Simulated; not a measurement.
Run report: CH8BNSi, geometry relaxation (part 1 of 2)

CH8BNSi, computed with RKS PBE-D4/def2-SVP.

The geometry: force-field start.

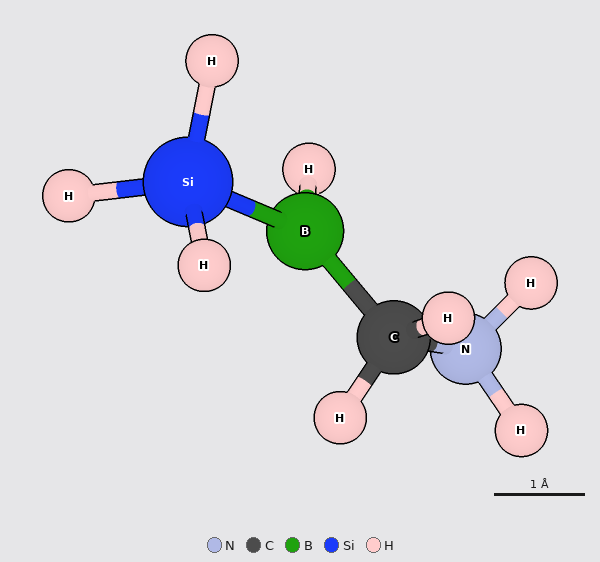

Fig. 1: The starting structure (ball-and-stick view, seen at a tilt). Bond lengths as drawn: B–C 1.56 Å, B–H 1.22 Å, B–Si 2.03 Å, C–H 1.10 to 1.13 Å, C–N 1.42 Å, H–N 1.04 to 1.12 Å and H–Si 1.43 to 1.47 Å.

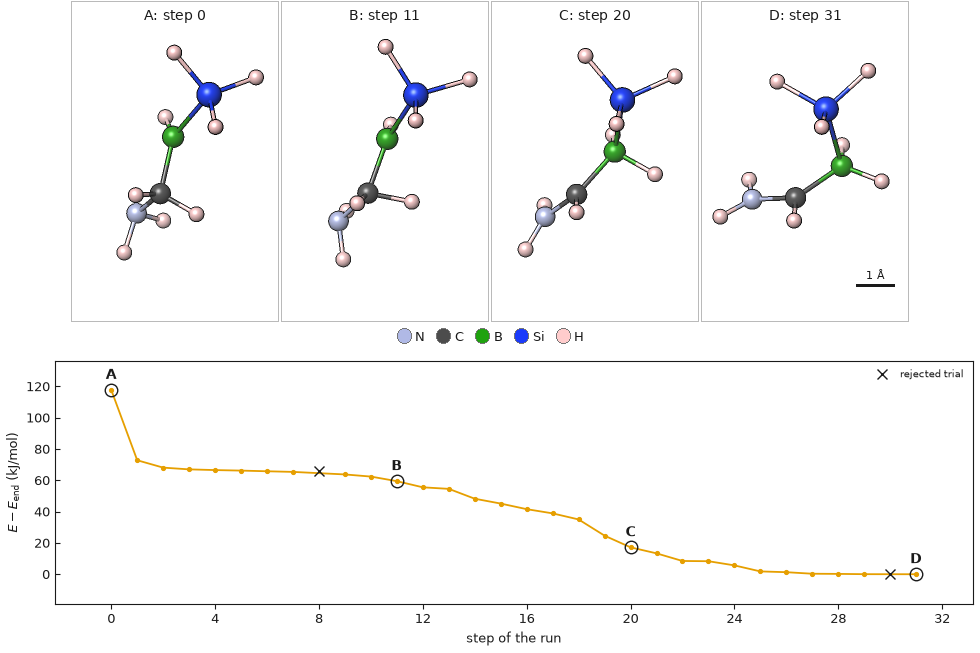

Fig. 2: Frames of the relaxation (ball-and-stick view, seen at an oblique angle) above the curves, on which the letters mark them (the first geometry is step 0 here and step 1 in the log).

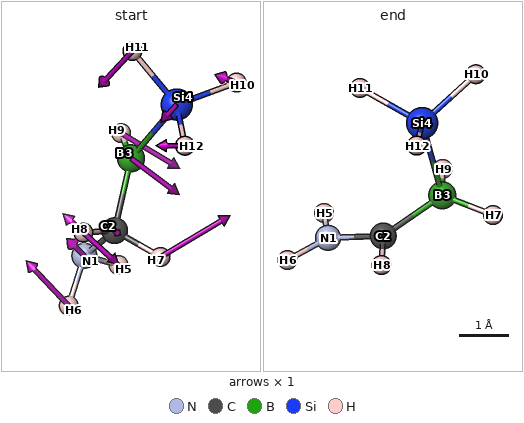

Fig. 3: Before (left) and after (right) the relaxation, at one scale (ball-and-stick view, seen at an oblique angle). The pink arrows give the displacements, at true length. H7 moves most after the best rigid fit: 1.71 Å. By element the largest moves are H 1.71 Å, B 1.29 Å, N 0.67 Å, Si 0.55 Å, C 0.19 Å. Distances before and after: C2–H7 1.128 → 2.324 Å, B3–H7 2.202 → 1.228 Å, N1–H6 1.117 → 1.021 Å, N1–C2 1.420 → 1.334 Å. New bonds form: B3–H7 (2.20 → 1.23 Å). Bonds break: C2–H7 (1.13 → 2.32 Å). Among the angles that change: C2–B3–Si4 120.7° → 95.3°, N1–C2–B3 107.8° → 126.4°, C2–N1–H6 106.3° → 123.3°. After 31 geometry steps the energy has fallen by 117.7 kJ/mol. Largest force component: 3.9 eV/Å at the start, 0.014 eV/Å at the end. The line search rejected the trial steps at points 8, 30 (counted from 0) and went back. (Atoms are counted from 1 in the order of the input.)

The input that produced these results follows, with the program's output.

The input:
```yaml
crystal:
  periodic: [false, false, false]
  atoms:
    - {symbol: N, position_ang: [-2.002200, 0.590300, 0.622400]}
    - {symbol: C, position_ang: [-0.876300, 0.476500, -0.236200]}
    - {symbol: B, position_ang: [0.169600, -0.449200, 0.467600]}
    - {symbol: Si, position_ang: [1.956200, -0.843000, -0.406300]}
    - {symbol: H, position_ang: [-1.796700, 1.248300, 1.397500]}
    - {symbol: H, position_ang: [-2.772800, 1.166400, 0.055400]}
    - {symbol: H, position_ang: [-0.392800, 1.474400, -0.445000]}
    - {symbol: H, position_ang: [-1.126800, 0.020500, -1.202300]}
    - {symbol: H, position_ang: [-0.007200, -0.883500, 1.595600]}
    - {symbol: H, position_ang: [2.999600, -0.369800, 0.448400]}
    - {symbol: H, position_ang: [1.989500, -2.307200, -0.567000]}
    - {symbol: H, position_ang: [1.936900, -0.178800, -1.696000]}
basis:
  gaussian: {orbitals: def2-SVP}
hamiltonian: {xc: pbe, dispersion: d4}
relax: {f_tol: 0.03, max_steps: 200}
```

Command:
```bash
dft run in.yaml --threads 2 --pin off --events-out ev --progress --plain --max-ram 4352MiB
```

Output:
```
Functional definition: PBE
  name "PBE"
  cite "Perdew, Burke & Ernzerhof, Phys. Rev. Lett. 77, 3865 (1996) doi:10.1103/PhysRevLett.77.3865"
  parent pbe
  parameter kappa = 0.804
  parameter beta = 0.06672455060314922
  exchange = pbe_x(kappa = kappa, mu = beta*pi^2/3)
  correlation = pbe_c(beta = beta)
1144 factors; their error is unknown
mean field evaluation 1: about -11186.7865 eV, gradient 6.0e1 eV
mean field evaluation 2: about -11127.9753 eV, gradient 1.3e2 eV
mean field evaluation 4: about -11195.3881 eV, gradient 1.1e1 eV
mean field evaluation 8: about -11195.7543 eV, gradient 1.3e-1 eV
mean field evaluation 16: about -11195.6861 eV, gradient 5.2e-4 eV
mean field -11195.68611338 eV, -411.4338759583 hartree, gradient 2.9e-5 eV, S^2 0.000000; 0 other end points of the search recorded, 0 dependent functions left out
the calculation of the forces begins
reference -11195.68615122 eV, -411.4338773487 hartree; 20, 20 occupied and 80, 80 virtual orbitals, 1144 factors
relax step   1: F+E_penalty+E_count = -11195.88998420 eV  Δ(F+E_penalty+E_count) = +0.000e0 eV  max|allowed force component| = 3.908e0 eV/Å  Δτ_max = 0.0000 Å  (28 SCF iters, accepted)
these checks for a lower state are left out or cut short: starts, cluster_reference, orbital_swaps, neighbouring_geometries, increment
1144 factors; their error is unknown
mean field -11196.15607972 eV, -411.4511469026 hartree, gradient 8.4e-6 eV, S^2 0.000000; 0 other end points of the search recorded, 0 dependent functions left out
[... from here on the field's lines of each further geometry are left out, up to the last ...]
relax step   2: F+E_penalty+E_count = -11196.35533860 eV  Δ(F+E_penalty+E_count) = -4.654e-1 eV  max|allowed force component| = 1.038e0 eV/Å  Δτ_max = 0.1972 Å  (27 SCF iters, accepted)
relax step   3: F+E_penalty+E_count = -11196.40411936 eV  Δ(F+E_penalty+E_count) = -4.878e-2 eV  max|allowed force component| = 3.411e-1 eV/Å  Δτ_max = 0.0694 Å  (28 SCF iters, accepted)
relax step   4: F+E_penalty+E_count = -11196.41567241 eV  Δ(F+E_penalty+E_count) = -1.155e-2 eV  max|allowed force component| = 2.518e-1 eV/Å  Δτ_max = 0.0455 Å  (28 SCF iters, accepted)
relax step   5: F+E_penalty+E_count = -11196.42031019 eV  Δ(F+E_penalty+E_count) = -4.638e-3 eV  max|allowed force component| = 2.004e-1 eV/Å  Δτ_max = 0.1445 Å  (27 SCF iters, accepted)
relax step   6: F+E_penalty+E_count = -11196.42378061 eV  Δ(F+E_penalty+E_count) = -3.470e-3 eV  max|allowed force component| = 1.111e-1 eV/Å  Δτ_max = 0.0433 Å  (28 SCF iters, accepted)
relax step   7: F+E_penalty+E_count = -11196.42820032 eV  Δ(F+E_penalty+E_count) = -4.420e-3 eV  max|allowed force component| = 8.953e-2 eV/Å  Δτ_max = 0.0859 Å  (27 SCF iters, accepted)
relax step   8: F+E_penalty+E_count = -11196.43240442 eV  Δ(F+E_penalty+E_count) = -4.204e-3 eV  max|allowed force component| = 5.121e-1 eV/Å  Δτ_max = 0.1951 Å  (28 SCF iters, accepted)
relax step   9: F+E_penalty+E_count = -11196.42523982 eV  Δ(F+E_penalty+E_count) = +7.165e-3 eV  max|allowed force component| = 1.180e0 eV/Å  Δτ_max = 0.0689 Å  (28 SCF iters, rejected (line search))
relax step  10: F+E_penalty+E_count = -11196.44920610 eV  Δ(F+E_penalty+E_count) = -1.680e-2 eV  max|allowed force component| = 7.610e-2 eV/Å  Δτ_max = 0.0339 Å  (29 SCF iters, accepted)
relax step  11: F+E_penalty+E_count = -11196.46334392 eV  Δ(F+E_penalty+E_count) = -1.414e-2 eV  max|allowed force component| = 2.528e-1 eV/Å  Δτ_max = 0.0957 Å  (28 SCF iters, accepted)
relax step  12: F+E_penalty+E_count = -11196.49380722 eV  Δ(F+E_penalty+E_count) = -3.046e-2 eV  max|allowed force component| = 4.418e-1 eV/Å  Δτ_max = 0.1465 Å  (29 SCF iters, accepted)
relax step  13: F+E_penalty+E_count = -11196.53445177 eV  Δ(F+E_penalty+E_count) = -4.064e-2 eV  max|allowed force component| = 7.276e-1 eV/Å  Δτ_max = 0.1938 Å  (28 SCF iters, accepted)
relax step  14: F+E_penalty+E_count = -11196.54470254 eV  Δ(F+E_penalty+E_count) = -1.025e-2 eV  max|allowed force component| = 8.169e-1 eV/Å  Δτ_max = 0.1947 Å  (29 SCF iters, accepted)
relax step  15: F+E_penalty+E_count = -11196.61004590 eV  Δ(F+E_penalty+E_count) = -6.534e-2 eV  max|allowed force component| = 5.001e-1 eV/Å  Δτ_max = 0.0908 Å  (30 SCF iters, accepted)
relax step  16: F+E_penalty+E_count = -11196.64212448 eV  Δ(F+E_penalty+E_count) = -3.208e-2 eV  max|allowed force component| = 2.766e-1 eV/Å  Δτ_max = 0.0583 Å  (29 SCF iters, accepted)
relax step  17: F+E_penalty+E_count = -11196.67914267 eV  Δ(F+E_penalty+E_count) = -3.702e-2 eV  max|allowed force component| = 7.332e-1 eV/Å  Δτ_max = 0.1951 Å  (30 SCF iters, accepted)
relax step  18: F+E_penalty+E_count = -11196.70706939 eV  Δ(F+E_penalty+E_count) = -2.793e-2 eV  max|allowed force component| = 1.054e0 eV/Å  Δτ_max = 0.1374 Å  (29 SCF iters, accepted)
relax step  19: F+E_penalty+E_count = -11196.74728521 eV  Δ(F+E_penalty+E_count) = -4.022e-2 eV  max|allowed force component| = 1.499e0 eV/Å  Δτ_max = 0.1943 Å  (30 SCF iters, accepted)
relax step  20: F+E_penalty+E_count = -11196.85463639 eV  Δ(F+E_penalty+E_count) = -1.074e-1 eV  max|allowed force component| = 7.818e-1 eV/Å  Δτ_max = 0.1994 Å  (36 SCF iters, accepted)
relax step  21: F+E_penalty+E_count = -11196.93190372 eV  Δ(F+E_penalty+E_count) = -7.727e-2 eV  max|allowed force component| = 3.333e-1 eV/Å  Δτ_max = 0.1935 Å  (29 SCF iters, accepted)
relax step  22: F+E_penalty+E_count = -11196.97173262 eV  Δ(F+E_penalty+E_count) = -3.983e-2 eV  max|allowed force component| = 5.758e-1 eV/Å  Δτ_max = 0.1935 Å  (29 SCF iters, accepted)
relax step  23: F+E_penalty+E_count = -11197.02222771 eV  Δ(F+E_penalty+E_count) = -5.050e-2 eV  max|allowed force component| = 1.100e0 eV/Å  Δτ_max = 0.1915 Å  (29 SCF iters, accepted)
relax step  24: F+E_penalty+E_count = -11197.02376281 eV  Δ(F+E_penalty+E_count) = -1.535e-3 eV  max|allowed force component| = 1.492e0 eV/Å  Δτ_max = 0.1944 Å  (28 SCF iters, accepted)
relax step  25: F+E_penalty+E_count = -11197.05140800 eV  Δ(F+E_penalty+E_count) = -2.765e-2 eV  max|allowed force component| = 5.258e-1 eV/Å  Δτ_max = 0.1996 Å  (30 SCF iters, accepted)
relax step  26: F+E_penalty+E_count = -11197.09129280 eV  Δ(F+E_penalty+E_count) = -3.988e-2 eV  max|allowed force component| = 1.679e-1 eV/Å  Δτ_max = 0.1358 Å  (30 SCF iters, accepted)
relax step  27: F+E_penalty+E_count = -11197.09645718 eV  Δ(F+E_penalty+E_count) = -5.164e-3 eV  max|allowed force component| = 2.586e-1 eV/Å  Δτ_max = 0.0916 Å  (30 SCF iters, accepted)
relax step  28: F+E_penalty+E_count = -11197.10667084 eV  Δ(F+E_penalty+E_count) = -1.021e-2 eV  max|allowed force component| = 1.318e-1 eV/Å  Δτ_max = 0.0746 Å  (30 SCF iters, accepted)
relax step  29: F+E_penalty+E_count = -11197.10773738 eV  Δ(F+E_penalty+E_count) = -1.067e-3 eV  max|allowed force component| = 1.179e-1 eV/Å  Δτ_max = 0.0371 Å  (31 SCF iters, accepted)
relax step  30: F+E_penalty+E_count = -11197.10960504 eV  Δ(F+E_penalty+E_count) = -1.868e-3 eV  max|allowed force component| = 5.544e-2 eV/Å  Δτ_max = 0.0382 Å  (30 SCF iters, accepted)
relax step  31: F+E_penalty+E_count = -11197.10943679 eV  Δ(F+E_penalty+E_count) = +1.683e-4 eV  max|allowed force component| = 4.787e-2 eV/Å  Δτ_max = 0.0272 Å  (31 SCF iters, rejected (line search))
the calculation of the forces begins
reference -11196.88468536 eV, -411.4779226659 hartree; 20, 20 occupied and 80, 80 virtual orbitals, 1144 factors
relax step  32: F+E_penalty+E_count = -11197.11001503 eV  Δ(F+E_penalty+E_count) = -4.100e-4 eV  max|allowed force component| = 1.430e-2 eV/Å  Δτ_max = 0.0132 Å  (32 SCF iters, accepted)
1144 factors; their error is unknown
mean field evaluation 256: about -11196.8846 eV, gradient 5.5e-5 eV
mean field -11196.88464664 eV, -411.4779212432 hartree, gradient 1.8e-5 eV, S^2 0.000000; 1 other end points of the search recorded, 0 dependent functions left out
the calculation of the forces begins
reference -11196.88468536 eV, -411.4779226659 hartree; 20, 20 occupied and 80, 80 virtual orbitals, 1144 factors
Total energy: -11197.11005375 eV, -411.4862048014 hartree
Atom 0 at    -1.957671     0.112825     0.199393 Å, force     0.008474     0.014299    -0.001458 eV/Å
Atom 1 at    -0.814336     0.714150    -0.133272 Å, force    -0.005584    -0.008665     0.004448 eV/Å
Atom 2 at     0.476776     0.715828     0.678443 Å, force     0.002952    -0.002105    -0.004078 eV/Å
Atom 3 at     1.388901    -0.782804    -0.412414 Å, force    -0.004816    -0.000012     0.001014 eV/Å
Atom 4 at    -2.038605    -0.343270     1.112303 Å, force     0.002380    -0.002555     0.001263 eV/Å
Atom 5 at    -2.745425     0.011162    -0.442911 Å, force     0.000562    -0.004387    -0.002000 eV/Å
Atom 6 at     1.243827     1.639572     0.420696 Å, force    -0.000455     0.001186     0.001743 eV/Å
Atom 7 at    -0.857077     1.174860    -1.140478 Å, force    -0.001383     0.000859    -0.001384 eV/Å
Atom 8 at     0.409424     0.287242     1.829187 Å, force    -0.001409    -0.000285    -0.001479 eV/Å
Atom 9 at     2.781795    -0.989964     0.129907 Å, force    -0.000988     0.000885    -0.000072 eV/Å
Atom 10 at     0.662377    -2.107791    -0.317514 Å, force     0.000196    -0.000263    -0.000102 eV/Å
Atom 11 at     1.527014    -0.486909    -1.889241 Å, force     0.000071     0.001042     0.002104 eV/Å
Dipole moment:    -1.017684    -0.073003    -0.178690 e Å
```

Trajectory as extended XYZ (Å, eV, eV/Å), 32 frames, from step=1 to step=32:
```
12
Properties=species:S:1:pos:R:3:forces:R:3 step=1 energy=-11195.88998
N    -2.0022    0.5903    0.6224   -3.9083   2.0192  -0.8552
C    -0.8763    0.4765   -0.2362    1.3080  -0.0182   1.0552
B     0.1696   -0.4492    0.4676    0.9569   0.0551  -0.1902
Si    1.9562   -0.8430   -0.4063   -1.8150  -0.2832   0.1811
H    -1.7967    1.2483    1.3975    0.0878  -0.3582  -0.1468
H    -2.7728    1.1664    0.0554    1.4339  -1.2867   1.4692
H    -0.3928    1.4744   -0.4450    0.3294  -0.2513  -0.4876
H    -1.1268    0.0205   -1.2023   -0.1340  -0.1104  -0.5535
H    -0.0072   -0.8835    1.5956   -0.2072   0.0536  -0.0551
H     2.9996   -0.3698    0.4484    1.2877   0.4238   0.7781
H     1.9895   -2.3072   -0.5670    0.3016  -0.6449  -0.1549
H     1.9369   -0.1788   -1.6960    0.3593   0.4012  -1.0401
12
Properties=species:S:1:pos:R:3:forces:R:3 step=2 energy=-11196.35534
N    -2.1509    0.6489    0.5977   -0.7966   1.0381  -0.4009
C    -0.9118    0.4806   -0.1599    0.2543   0.1175   0.4360
B     0.1990   -0.4045    0.5121   -0.1994  -0.0918  -0.2229
Si    1.9518   -0.8580   -0.4275   -0.4687   0.0089  -0.0559
H    -1.9558    1.2243    1.4380    0.0044  -0.3247  -0.1481
H    -2.8315    1.2615    0.0569    0.7808  -0.7478   0.5054
H    -0.3827    1.4391   -0.4512    0.0003  -0.0556  -0.1191
H    -1.1218    0.0121   -1.1448   -0.0427  -0.0797  -0.2129
H    -0.0249   -0.8611    1.6228    0.1412   0.0235   0.0383
H     3.1050   -0.4178    0.3954    0.3738   0.1401   0.2628
H     2.0985   -2.3424   -0.6191   -0.0404  -0.1257   0.0434
H     2.1020   -0.2380   -1.7862   -0.0069   0.0972  -0.1261
12
Properties=species:S:1:pos:R:3:forces:R:3 step=3 energy=-11196.40412
N    -2.1662    0.6641    0.5725    0.3411   0.1735   0.1316
C    -0.9117    0.4751   -0.1614   -0.1328  -0.1512   0.1463
B     0.1758   -0.4386    0.4997    0.0315   0.3142   0.0716
Si    1.9357   -0.8437   -0.4267   -0.0635  -0.0674  -0.0496
H    -1.9669    1.1587    1.4574   -0.0256  -0.2082  -0.0932
H    -2.7844    1.3036    0.0626   -0.1001   0.0590  -0.1392
H    -0.3601    1.4151   -0.4745   -0.0102  -0.0446   0.0299
H    -1.1262    0.0104   -1.1553   -0.0129  -0.0226  -0.0647
H     0.0122   -0.8464    1.6428    0.0111  -0.0524  -0.0849
H     3.1171   -0.3961    0.4032   -0.0445   0.0075   0.0177
H     2.0680   -2.3417   -0.5906    0.0261   0.0216  -0.0173
H     2.0836   -0.2155   -1.7956   -0.0203  -0.0293   0.0517
12
Properties=species:S:1:pos:R:3:forces:R:3 step=4 energy=-11196.41567
N    -2.1651    0.6675    0.5605    0.2518   0.0748   0.0328
C    -0.9107    0.4733   -0.1649   -0.1244  -0.0756   0.1372
B     0.1859   -0.4118    0.5111   -0.0521   0.0129  -0.0494
Si    1.9272   -0.8460   -0.4277    0.0175   0.0081   0.0152
H    -1.9700    1.1144    1.4677   -0.0253  -0.1137  -0.0394
H    -2.7677    1.3299    0.0610   -0.0926   0.0633  -0.0762
H    -0.3615    1.4124   -0.4814    0.0107   0.0091   0.0002
H    -1.1182    0.0011   -1.1593    0.0264  -0.0145   0.0091
H     0.0220   -0.8426    1.6445    0.0145   0.0331  -0.0253
H     3.1022   -0.3899    0.4105   -0.0286  -0.0126  -0.0360
H     2.0663   -2.3435   -0.5915   -0.0007   0.0307   0.0055
H     2.0666   -0.2201   -1.7965    0.0030  -0.0156   0.0263
12
Properties=species:S:1:pos:R:3:forces:R:3 step=5 energy=-11196.42031
N    -2.1658    0.6915    0.5217   -0.0992   0.0372   0.1401
C    -0.9124    0.4706   -0.1747   -0.2004   0.0867   0.1173
B     0.1824   -0.4001    0.5067    0.0671  -0.0414   0.0069
Si    1.9265   -0.8432   -0.4259   -0.0478   0.0036   0.0003
H    -2.0132    0.9794    1.4954    0.0702  -0.0419  -0.0265
H    -2.7292    1.4346    0.0904    0.0587  -0.0476  -0.0611
H    -0.3574    1.4034   -0.4972    0.0607  -0.0095  -0.0428
H    -1.1204   -0.0231   -1.1555    0.0918  -0.0088  -0.1515
H     0.0292   -0.8151    1.6464    0.0005   0.0167   0.0121
H     3.1022   -0.3680    0.3950   -0.0023   0.0049   0.0044
H     2.0731   -2.3409   -0.5630    0.0018  -0.0005   0.0043
H     2.0620   -0.2443   -1.8051   -0.0011   0.0006  -0.0035
12
Properties=species:S:1:pos:R:3:forces:R:3 step=6 energy=-11196.42378
N    -2.1676    0.6802    0.5337    0.0277   0.0491   0.0305
C    -0.9131    0.4716   -0.1695   -0.1111  -0.0257   0.0358
B     0.1822   -0.4031    0.5101    0.0144  -0.0056  -0.0048
Si    1.9204   -0.8444   -0.4277    0.0142   0.0008   0.0066
H    -1.9960    1.0158    1.4903   -0.0008  -0.0424  -0.0645
H    -2.7432    1.3970    0.0741    0.0216  -0.0212   0.0058
H    -0.3532    1.4055   -0.4842    0.0358   0.0142  -0.0027
H    -1.1043   -0.0073   -1.1651    0.0144   0.0158  -0.0064
H     0.0304   -0.8158    1.6510    0.0030   0.0160   0.0038
H     3.0972   -0.3730    0.3961   -0.0117  -0.0025  -0.0105
H     2.0667   -2.3420   -0.5700   -0.0008   0.0054   0.0026
H     2.0574   -0.2396   -1.8047   -0.0068  -0.0039   0.0038
12
Properties=species:S:1:pos:R:3:forces:R:3 step=7 energy=-11196.42820
N    -2.1812    0.6683    0.5053    0.0747  -0.0431  -0.0268
C    -0.9140    0.4736   -0.1705   -0.0559  -0.0872   0.0069
B     0.1782   -0.3999    0.5111    0.0388  -0.0384   0.0757
Si    1.9067   -0.8575   -0.4342    0.0081   0.0183   0.0072
H    -2.0220    0.9344    1.4816   -0.0406   0.0164   0.0895
H    -2.7282    1.4222    0.0770   -0.0339   0.0478  -0.0254
H    -0.3230    1.4115   -0.4181    0.0449   0.0486   0.0190
H    -1.0723    0.0534   -1.1936   -0.0274  -0.0010  -0.0695
H     0.0530   -0.7786    1.6709   -0.0161   0.0496  -0.0632
H     3.0798   -0.3381    0.3629    0.0193   0.0009  -0.0004
H     2.0810   -2.3547   -0.5301   -0.0089  -0.0052   0.0000
H     2.0188   -0.2897   -1.8282   -0.0030  -0.0067  -0.0130
12
Properties=species:S:1:pos:R:3:forces:R:3 step=8 energy=-11196.43240
N    -2.2099    0.6422    0.4459    0.1088   0.2326   0.3348
C    -0.9161    0.4737   -0.1757    0.0648  -0.0332  -0.3470
B     0.1761   -0.3880    0.5138    0.0771   0.0129   0.1566
Si    1.8885   -0.8758   -0.4442    0.0459  -0.0036  -0.0264
H    -2.0938    0.7533    1.4727   -0.1710   0.0183  -0.5121
H    -2.6995    1.4773    0.0856    0.0900  -0.2040   0.1735
H    -0.2627    1.4239   -0.2741   -0.1027  -0.2233   0.1079
H    -1.0099    0.1821   -1.2602   -0.0440   0.1128   0.2941
H     0.0929   -0.6891    1.7077   -0.0448   0.0933  -0.2067
H     3.0708   -0.2751    0.2861   -0.0144  -0.0313  -0.0394
H     2.0926   -2.3754   -0.4418   -0.0096   0.0494  -0.0010
H     1.9482   -0.4043   -1.8819   -0.0001  -0.0239   0.0656
12
Properties=species:S:1:pos:R:3:forces:R:3 step=9 energy=-11196.42524 accepted=F
N    -2.2182    0.6250    0.4491    0.2075  -0.0948  -1.1796
C    -0.9170    0.4732   -0.1675    0.0571  -0.0135  -0.5348
B     0.1821   -0.3862    0.5163    0.0265   0.1252   0.1232
Si    1.8931   -0.8773   -0.4435    0.0707  -0.0345  -0.0837
H    -2.1139    0.7577    1.4369    0.0186   0.1306   1.1017
H    -2.7124    1.4419    0.0754   -0.0821   0.0235   0.0154
H    -0.2483    1.4300   -0.2069   -0.1846  -0.3593   0.0864
H    -1.0030    0.2345   -1.2731   -0.0140   0.1535   0.5571
H     0.0955   -0.6609    1.7137   -0.0166   0.0560  -0.1617
H     3.0991   -0.2807    0.2561   -0.0717  -0.0392  -0.0449
H     2.0854   -2.3803   -0.4290   -0.0118   0.0722   0.0070
H     1.9346   -0.4322   -1.8933    0.0003  -0.0198   0.1138
```

Run time: the run behind this (12 atoms in its input) needed 85 s of wall time on 2 threads of Arm Neoverse V1. The host was shared with other jobs. The program was a development build.
